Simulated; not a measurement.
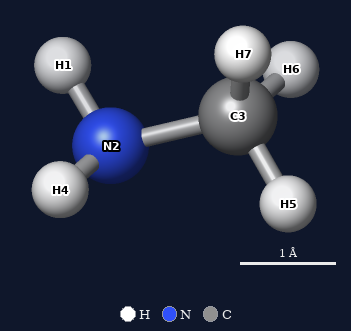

Fig. 1: The structure as given in the input (ball-and-stick view, seen at a tilt; atoms are numbered from 1 in the order of the input). Bond lengths as drawn: C–H 1.09 to 1.10 Å, C–N 1.45 Å and H–N 1.01 Å.

# Run report: CH$_{5}$N, single-point calculation

The run: single-point calculation of CH$_{5}$N. Method and program: RKS r2SCAN-D4/def2-TZVPP.

The geometry comes from this level: PBE0-D4/def2-TZVP.

Input:
```yaml
crystal:
  periodic: [false, false, false]
  atoms:
    - {symbol: H, position_ang: [1.427863, 0.189460, 0.559755]}
    - {symbol: N, position_ang: [0.562603, -0.272786, 0.311829]}
    - {symbol: C, position_ang: [0.561156, -0.636252, -1.094940]}
    - {symbol: H, position_ang: [0.496134, -1.098142, 0.893365]}
    - {symbol: H, position_ang: [-0.385319, -1.122332, -1.342419]}
    - {symbol: H, position_ang: [0.622529, 0.269190, -1.702995]}
    - {symbol: H, position_ang: [1.374438, -1.306700, -1.409286]}
basis:
  gaussian: {orbitals: def2-TZVPP}
hamiltonian: {xc: r2scan, dispersion: d4}
```

Run as:
```bash
dft run in.yaml --threads 8 --pin off --events-out ev --progress --plain --max-ram 19148MiB
```

What the program printed:
```
Functional definition: r2SCAN
  name "r2SCAN"
  cite "Furness, Kaplan, Ning, Perdew & Sun, J. Phys. Chem. Lett. 11, 8208 (2020) doi:10.1021/acs.jpclett.0c02405"
  cite "Furness, Kaplan, Ning, Perdew & Sun, J. Phys. Chem. Lett. 11, 9248 (2020) doi:10.1021/acs.jpclett.0c03077"
  parent r2scan
  parameter k0 = 0.174
  parameter k1 = 0.065
  parameter a1 = 4.9479
  exchange = r2scan_x(k0 = k0, k1 = k1, a1 = a1)
  correlation = r2scan_c
630 factors; their error is unknown
mean field evaluation 1: about -2599.4009 eV, gradient 6.3e1 eV
mean field evaluation 2: about -2588.9782 eV, gradient 9.1e1 eV
mean field evaluation 4: about -2607.7841 eV, gradient 4.7e0 eV
mean field evaluation 8: about -2607.8315 eV, gradient 2.2e-2 eV
mean field evaluation 16: about -2607.8155 eV, gradient 5.0e-5 eV
mean field -2607.81550590 eV, -95.8354522011 hartree, gradient 5.0e-5 eV, S^2 0.000000; 0 other end points of the search recorded, 0 dependent functions left out
reference -2607.81551493 eV, -95.8354525329 hartree; 9, 9 occupied and 123, 123 virtual orbitals, 630 factors
Total energy: -2607.82903748 eV, -95.8359494776 hartree
```

Summary:

```csv
quantity,value
outcome,converged
total energy,−2607.8290 eV
mean-field energy,−2607.8155 eV
dispersion energy,−0.0135 eV
SCF solution under orbital rotations,stable
hardware,"8 threads of Intel Xeon, 31 GiB of memory available, shared host"
peak memory,0.51 GiB
```

Timing: the r2SCAN-D4/def2-TZVPP run behind this (7 atoms in its input) took 0.4 s of wall time on 8 threads of Intel Xeon 6975P-C. The machine was shared, and the program was a development build.
